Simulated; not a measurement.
**TaN+ (quartet): one geometry, many settings**

What do other methods and options give for TaN+ (quartet) at this geometry, and how long do they take?

Computed with an electronic-structure code, Gaussian basis. Level: the settings change from run to run.

23 further runs of the same task are left out: 7 for a known fault of the program, 6 that didn't finish, 10 set aside as unsound or not needed. Runs told in other sessions of the task aren't counted.

## Step 1: The system

The geometry is a PBE0/def2-TZVP stationary point (not a proven minimum) of the parent state, kept for this charge and spin. No spin-orbit coupling is included. Elements past krypton take def2 core potentials.

2 atoms, charge 1, spin multiplicity 4.

Atoms are counted from 1 here; the program's logs count them from 0.

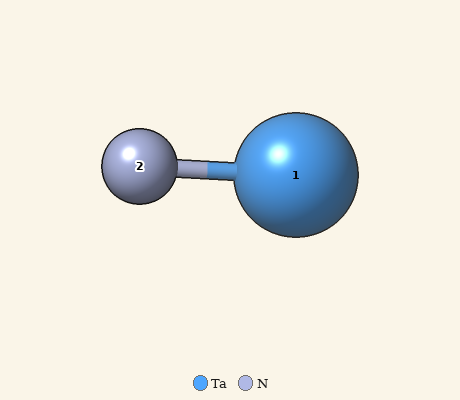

The geometry (tantalum blue, nitrogen light blue); atoms are numbered from 1 in the order of the file.

## Step 2: CCSD(T)/def2-SVP

File in.yaml:

```yaml
crystal:
  periodic: [false, false, false]
  atoms:
    - {symbol: Ta, position_ang: [0.000000, 0.000000, 0.000000]}
    - {symbol: N, position_ang: [0.000000, 0.000000, 1.681000]}
basis:
  gaussian: {orbitals: def2-SVP}
total_charge: 1
magnetization: {spin_polarized: true, initial_magnetization: 3}
hamiltonian: {xc: {name: PBE0}}
correlation: {method: ccsd_t, electrons: valence}
```

The run is started by

```console
$ dft run in.yaml --threads 1 --pin off --events-out ev --progress --plain --max-ram 2393MiB
```

Standard output:

```text
Functional definition: PBE0
  name "PBE0"
  cite "Adamo & Barone, J. Chem. Phys. 110, 6158 (1999) doi:10.1063/1.478522"
  cite "Perdew, Burke & Ernzerhof, Phys. Rev. Lett. 77, 3865 (1996) doi:10.1103/PhysRevLett.77.3865"
  parent pbe
  parameter a = 0.25
  parameter kappa = 0.804
  parameter beta = 0.06672455060314922
  exchange = (1 - a)*pbe_x(kappa = kappa, mu = beta*pi^2/3) + a*exact_x
  correlation = pbe_c(beta = beta)
457 factors; integrals over basis functions are off by at most 9.6e-4 eV
mean field evaluation 1: about -3007.6098 eV, gradient 6.1e1 eV
mean field evaluation 2: about -3007.7158 eV, gradient 6.1e1 eV
mean field evaluation 4: about -3024.0911 eV, gradient 1.3e1 eV
mean field evaluation 8: about -3025.1960 eV, gradient 5.7e-1 eV
mean field evaluation 16: about -3025.1987 eV, gradient 2.8e-3 eV
mean field evaluation 32: about -3025.0801 eV, gradient 7.7e-1 eV
mean field evaluation 64: about -2971.1392 eV, gradient 4.5e1 eV
mean field -3025.19866589 eV, -111.1740004183 hartree, gradient 4.3e-6 eV, S^2 3.755295; 6 other end points of the search recorded, 0 dependent functions left out
1 core orbitals not correlated: weight in the atoms' cores, before any rotation towards them, 1.000 or more for the frozen orbitals, at most 0.000 for the correlated occupied ones
reference -3003.54751360 eV, -110.3783352472 hartree; 10, 7 occupied and 35, 38 virtual orbitals, 457 factors
second order -10.29507849 eV of doubles, -0.34573541 eV of singles
cycle   1  -8.96224380 eV  change     1.6e0 eV  update   2.0e-1
cycle   2  -9.63737456 eV  change   -6.8e-1 eV  update   1.1e-1
cycle   3  -9.73269554 eV  change   -9.5e-2 eV  update   2.0e-2
cycle   4  -9.74594395 eV  change   -1.3e-2 eV  update   1.0e-2
cycle   5  -9.75462081 eV  change   -8.7e-3 eV  update   4.4e-3
cycle   6  -9.75409721 eV  change    5.2e-4 eV  update   1.8e-3
cycle   7  -9.75447615 eV  change   -3.8e-4 eV  update   8.3e-4
cycle   8  -9.75541659 eV  change   -9.4e-4 eV  update   3.6e-4
cycle   9  -9.75544815 eV  change   -3.2e-5 eV  update   1.8e-4
cycle  10  -9.75533325 eV  change    1.1e-4 eV  update   8.6e-5
cycle  11  -9.75538358 eV  change   -5.0e-5 eV  update   3.5e-5
cycle  12  -9.75539831 eV  change   -1.5e-5 eV  update   1.7e-5
perturbative correction -0.55871048 eV, -0.0205322314 hartree
Total energy: -3013.86162239 eV, -110.7573717542 hartree
```

Wall time 6.5 s (1 thread of Arm Neoverse V1, shared host).

From the report: ⟨S²⟩ of the determinant 3.755 (pure quartet: 3.75); correlation -10.3141 eV; T1 0.009; largest double amplitude 0.07. The orbitals are Kohn-Sham ones, so correlation energy and T1 don't compare with those on Hartree-Fock orbitals.

## Step 3: HF (ROHF)/def2-SVP

File in.yaml:

```yaml
crystal:
  periodic: [false, false, false]
  atoms:
    - {symbol: Ta, position_ang: [0.000000, 0.000000, 0.000000]}
    - {symbol: N, position_ang: [0.000000, 0.000000, 1.681000]}
basis:
  gaussian: {orbitals: def2-SVP, point_charges: [{charge: -0.50, position_ang: [4.045, 0.533, -0.212]}]}
total_charge: 1
magnetization: {spin_polarized: false, initial_magnetization: 3}
hamiltonian: {xc: hf, pseudopotentials: {relativity: none}}
output: {forces: true, orbitals: {seedname: orbitals}}
```

Same command.

Standard output:

```text
Functional definition: HF
  name "HF"
  cite "Fock, Z. Phys. 61, 126 (1930) doi:10.1007/BF01340294"
  parent pbe
  exchange = exact_x
  correlation = 0
457 factors; integrals over basis functions are off by at most 9.6e-4 eV
mean field evaluation 1: about -2995.4128 eV, gradient 6.0e1 eV
mean field evaluation 2: about -2995.4213 eV, gradient 6.0e1 eV
mean field evaluation 4: about -3005.2856 eV, gradient 6.0e0 eV
mean field evaluation 8: about -3005.5465 eV, gradient 5.3e-1 eV
mean field evaluation 16: about -3005.5543 eV, gradient 2.2e-5 eV
mean field evaluation 32: about -3005.5543 eV, gradient 1.8e-8 eV
mean field evaluation 64: about -3005.5484 eV, gradient 3.2e-2 eV
mean field evaluation 96: about -3004.2238 eV, gradient 1.5e1 eV
mean field evaluation 128: about -3005.4450 eV, gradient 4.1e-1 eV
mean field evaluation 160: about -3005.5304 eV, gradient 2.9e-1 eV
mean field evaluation 192: about -3005.5506 eV, gradient 2.0e-1 eV
mean field evaluation 224: about -3005.5423 eV, gradient 2.6e-2 eV
mean field evaluation 256: about -3002.2022 eV, gradient 1.3e0 eV
mean field evaluation 288: about -3001.9732 eV, gradient 1.7e0 eV
mean field evaluation 320: about -3000.3948 eV, gradient 2.5e1 eV
mean field evaluation 352: about -3000.1631 eV, gradient 1.8e1 eV
mean field evaluation 384: about -3000.2135 eV, gradient 4.3e0 eV
mean field evaluation 416: about -3005.5543 eV, gradient 3.8e-3 eV
mean field evaluation 448: about -3005.2097 eV, gradient 2.4e0 eV
mean field evaluation 480: about -2998.9089 eV, gradient 8.0e0 eV
mean field -3005.55427937 eV, -110.4520825289 hartree, gradient 2.8e-8 eV, S^2 3.750000; 5 other end points of the search recorded, 0 dependent functions left out
the calculation of the forces begins
reference -3005.55427937 eV, -110.4520825289 hartree; 11, 8 occupied and 35, 38 virtual orbitals, 457 factors
Total energy: -3005.55427937 eV, -110.4520825289 hartree
Atom 0 at     0.000000     0.000000     0.000000 Å, force     0.677271     0.089242    -1.285377 eV/Å
Atom 1 at     0.000000     0.000000     1.681000 Å, force    -0.181640    -0.023934     1.334886 eV/Å
Dipole moment:     0.180317     0.023760    -0.849791 e Å
```

Wall time 2.4 s (1 thread of Arm Neoverse V1, shared host).

## Step 4: BCCD on UHF/def2-SVP

File in.yaml:

```yaml
crystal:
  periodic: [false, false, false]
  atoms:
    - {symbol: Ta, position_ang: [0.000000, 0.000000, 0.000000]}
    - {symbol: N, position_ang: [0.000000, 0.000000, 1.681000]}
basis:
  gaussian: {orbitals: def2-SVP, fitting: {mean_field: def2-universal-jkfit}}
total_charge: 1
magnetization: {spin_polarized: true, initial_magnetization: 3}
correlation: {method: bccd, electrons: outside_noble_gas}
output: {forces: true}
```

The command is unchanged.

Standard output:

```text
Functional definition: HF
  name "HF"
  cite "Fock, Z. Phys. 61, 126 (1930) doi:10.1007/BF01340294"
  parent pbe
  exchange = exact_x
  correlation = 0
304 factors; integrals over basis functions are off by at most 7.0e-2 eV
mean field evaluation 1: about -2994.2024 eV, gradient 4.5e1 eV
mean field evaluation 2: about -2985.2081 eV, gradient 6.3e1 eV
mean field evaluation 4: about -3003.8962 eV, gradient 1.0e0 eV
mean field evaluation 8: about -3003.9164 eV, gradient 2.4e-3 eV
mean field evaluation 16: about -2994.2020 eV, gradient 4.5e1 eV
mean field evaluation 32: about -3003.9164 eV, gradient 7.0e-5 eV
mean field evaluation 64: about -3003.5094 eV, gradient 2.0e-6 eV
mean field evaluation 96: about -3003.6315 eV, gradient 1.8e0 eV
mean field evaluation 128: about -3003.3983 eV, gradient 4.0e0 eV
mean field evaluation 160: about -3000.2826 eV, gradient 1.5e0 eV
mean field evaluation 192: about -3003.5184 eV, gradient 1.3e0 eV
mean field evaluation 224: about -3002.7235 eV, gradient 1.1e0 eV
mean field evaluation 256: about -2999.2913 eV, gradient 1.5e1 eV
mean field evaluation 288: about -3003.7708 eV, gradient 4.1e0 eV
mean field evaluation 320: about -3000.4164 eV, gradient 1.3e1 eV
mean field evaluation 352: about -3002.9929 eV, gradient 2.2e0 eV
mean field evaluation 384: about -3001.2630 eV, gradient 1.9e0 eV
mean field evaluation 416: about -3001.1937 eV, gradient 2.8e0 eV
mean field evaluation 448: about -3000.9703 eV, gradient 2.6e0 eV
mean field evaluation 480: about -3001.0087 eV, gradient 4.8e-2 eV
mean field evaluation 512: about -3001.0182 eV, gradient 1.5e-1 eV
mean field evaluation 544: about -3001.0124 eV, gradient 6.8e-2 eV
mean field evaluation 576: about -3001.4712 eV, gradient 3.6e0 eV
mean field evaluation 608: about -3000.7085 eV, gradient 9.5e-3 eV
mean field evaluation 640: about -3000.2964 eV, gradient 7.5e-1 eV
mean field evaluation 672: about -3001.4665 eV, gradient 2.0e0 eV
mean field evaluation 704: about -3000.3972 eV, gradient 7.9e-2 eV
mean field evaluation 736: about -3000.6091 eV, gradient 2.6e-1 eV
mean field evaluation 768: about -3003.0022 eV, gradient 1.4e0 eV
mean field -3003.91644982 eV, -110.3918934032 hartree, gradient 6.3e-6 eV, S^2 3.764918; 25 other end points of the search recorded, 0 dependent functions left out
determinant -3003.91644982 eV, -110.3918934032 hartree, with singles and doubles -3010.12488178 eV, -110.6200490694 hartree
determinant -3003.54549419 eV, -110.3782610353 hartree, with singles and doubles -3009.59930353 eV, -110.6007344251 hartree
determinant -3003.50939500 eV, -110.3769344144 hartree, with singles and doubles -3009.56999821 eV, -110.5996574745 hartree
determinant -3003.03587160 eV, -110.3595327506 hartree, with singles and doubles -3009.18642179 eV, -110.5855613011 hartree
determinant -3002.67730935 eV, -110.3463558307 hartree, with singles and doubles -3008.71183626 eV, -110.5681206043 hartree
determinant -3001.48768605 eV, -110.3026379808 hartree, with singles and doubles -3007.34943942 eV, -110.5180534441 hartree
determinant -3001.40806705 eV, -110.2997120365 hartree, with singles and doubles -3007.23723212 eV, -110.5139299018 hartree
determinant -3001.31663261 eV, -110.2963518828 hartree, with singles and doubles -3006.07832997 eV, -110.4713410335 hartree
determinant -3001.06294663 eV, -110.2870290952 hartree, with singles and doubles -3005.73141602 eV, -110.4585921810 hartree
determinant -3000.99529187 eV, -110.2845428287 hartree, with singles and doubles -3006.09935064 eV, -110.4721135287 hartree
determinant -3000.70846621 eV, -110.2740021798 hartree, with singles and doubles -3005.67499203 eV, -110.4565186375 hartree
determinant -3000.61377178 eV, -110.2705222238 hartree, with singles and doubles -3005.76345945 eV, -110.4597697551 hartree
determinant -3003.91644982 eV, -110.3918934032 hartree, with singles and doubles -3010.12785682 eV, -110.6201584002 hartree
determinant -3003.54549419 eV, -110.3782610353 hartree, with singles and doubles -3009.60282488 eV, -110.6008638323 hartree
5 core orbitals not correlated: weight in the atoms' cores, before any rotation towards them, 0.978 or more for the frozen orbitals, at most 0.015 for the correlated occupied ones
reference -3003.91644982 eV, -110.3918934032 hartree; 6, 3 occupied and 35, 38 virtual orbitals, 304 factors
second order -6.18991255 eV of doubles, -0.00000000 eV of singles
cycle   1  -6.12851197 eV  change    8.3e-2 eV  update   3.3e-2
cycle   2  -6.14247287 eV  change   -1.4e-2 eV  update   1.7e-2
cycle   3  -6.15378329 eV  change   -1.1e-2 eV  update   3.8e-3
cycle   4  -6.14934968 eV  change    4.4e-3 eV  update   1.3e-3
cycle   5  -6.14987971 eV  change   -5.3e-4 eV  update   8.5e-4
cycle   6  -6.14994661 eV  change   -6.7e-5 eV  update   4.1e-4
cycle   7  -6.14971201 eV  change    2.3e-4 eV  update   1.9e-4
cycle   8  -6.14970864 eV  change    3.4e-6 eV  update   7.3e-5
cycle   9  -6.14969735 eV  change    1.1e-5 eV  update   3.1e-5
cycle  10  -6.14968880 eV  change    8.5e-6 eV  update   1.6e-5
cycle  11  -6.14969095 eV  change   -2.2e-6 eV  update   7.7e-6
cycle  12  -6.14968922 eV  change    1.7e-6 eV  update   3.5e-6
cycle  13  -6.14968730 eV  change    1.9e-6 eV  update   1.3e-6
cycle  14  -6.14968739 eV  change   -9.1e-8 eV  update   6.5e-7
cycle  15  -6.14968674 eV  change    6.5e-7 eV  update   3.4e-7
cycle  16  -6.14968668 eV  change    6.4e-8 eV  update   1.4e-7
the calculation of the forces begins
Total energy: -3010.06613650 eV, -110.6178902203 hartree
Atom 0 at     0.000000     0.000000     0.000000 Å, force    -0.000000    -0.000000    -3.102565 eV/Å
Atom 1 at     0.000000     0.000000     1.681000 Å, force     0.000000     0.000000     3.102565 eV/Å
Dipole moment:    -0.000000     0.000000    -0.605677 e Å
```

Wall time 14 s (1 thread of Arm Neoverse V1, shared host).

From the report: ⟨S²⟩ of the determinant 3.765 (pure quartet: 3.75); correlation -6.1497 eV; largest double amplitude 0.07.

## Step 5: CCSD on ROHF/def2-SVP

File in.yaml:

```yaml
crystal:
  periodic: [false, false, false]
  atoms:
    - {symbol: Ta, position_ang: [0.000000, 0.000000, 0.000000]}
    - {symbol: N, position_ang: [0.000000, 0.000000, 1.681000]}
basis:
  gaussian: {orbitals: def2-SVP}
total_charge: 1
magnetization: {spin_polarized: false, initial_magnetization: 3}
correlation: {method: ccsd, electrons: valence}
scf: {lower_state_search: off}
output: {forces: true}
```

The command is unchanged.

Standard output:

```text
Functional definition: HF
  name "HF"
  cite "Fock, Z. Phys. 61, 126 (1930) doi:10.1007/BF01340294"
  parent pbe
  exchange = exact_x
  correlation = 0
these checks for a lower state are left out or cut short: starts, cluster_reference, orbital_swaps, neighbouring_geometries, increment
457 factors; integrals over basis functions are off by at most 9.6e-4 eV
mean field evaluation 1: about -2993.7069 eV, gradient 6.0e1 eV
mean field evaluation 2: about -2993.7155 eV, gradient 6.0e1 eV
mean field evaluation 4: about -3003.4638 eV, gradient 5.9e0 eV
mean field evaluation 8: about -3003.7190 eV, gradient 5.4e-1 eV
mean field -3003.72158802 eV, -110.3847323642 hartree, gradient 2.5e-6 eV, S^2 3.750000; 0 other end points of the search recorded, 0 dependent functions left out
1 core orbitals not correlated: weight in the atoms' cores, before any rotation towards them, 1.000 or more for the frozen orbitals, at most 0.000 for the correlated occupied ones
reference -3003.72158802 eV, -110.3847323642 hartree; 10, 7 occupied and 35, 38 virtual orbitals, 457 factors
second order -9.71667315 eV of doubles, -0.14105786 eV of singles
cycle   1  -9.02310139 eV  change    8.4e-1 eV  update   1.6e-1
cycle   2  -9.51197156 eV  change   -4.9e-1 eV  update   7.9e-2
cycle   3  -9.63047837 eV  change   -1.2e-1 eV  update   2.7e-2
cycle   4  -9.63556374 eV  change   -5.1e-3 eV  update   1.0e-2
cycle   5  -9.64265430 eV  change   -7.1e-3 eV  update   4.7e-3
cycle   6  -9.64366187 eV  change   -1.0e-3 eV  update   2.1e-3
cycle   7  -9.64516370 eV  change   -1.5e-3 eV  update   1.0e-3
cycle   8  -9.64589206 eV  change   -7.3e-4 eV  update   4.2e-4
cycle   9  -9.64574448 eV  change    1.5e-4 eV  update   1.9e-4
cycle  10  -9.64566961 eV  change    7.5e-5 eV  update   9.2e-5
cycle  11  -9.64572288 eV  change   -5.3e-5 eV  update   3.8e-5
cycle  12  -9.64574275 eV  change   -2.0e-5 eV  update   1.9e-5
cycle  13  -9.64573614 eV  change    6.6e-6 eV  update   9.1e-6
cycle  14  -9.64573505 eV  change    1.1e-6 eV  update   4.2e-6
cycle  15  -9.64572914 eV  change    5.9e-6 eV  update   1.6e-6
cycle  16  -9.64573148 eV  change   -2.3e-6 eV  update   6.9e-7
cycle  17  -9.64573148 eV  change    3.6e-9 eV  update   3.9e-7
cycle  18  -9.64573179 eV  change   -3.1e-7 eV  update   1.9e-7
the calculation of the forces begins
mean field evaluation 16: about -3003.7216 eV, gradient 2.5e-6 eV
Total energy: -3013.36731981 eV, -110.7392064692 hartree
Atom 0 at     0.000000     0.000000     0.000000 Å, force    -0.000000     0.000000    -2.790791 eV/Å
Atom 1 at     0.000000     0.000000     1.681000 Å, force    -0.000000    -0.000000     2.790792 eV/Å
Dipole moment:    -0.000000     0.000000    -0.602292 e Å
Checks for a lower state left out: starts, cluster_reference, orbital_swaps, neighbouring_geometries, increment
```

Wall time 6.5 s (1 thread of Arm Neoverse V1, shared host).

From the report: correlation -9.6457 eV; T1 0.025; largest double amplitude 0.07.

[end of part 1 of 2]
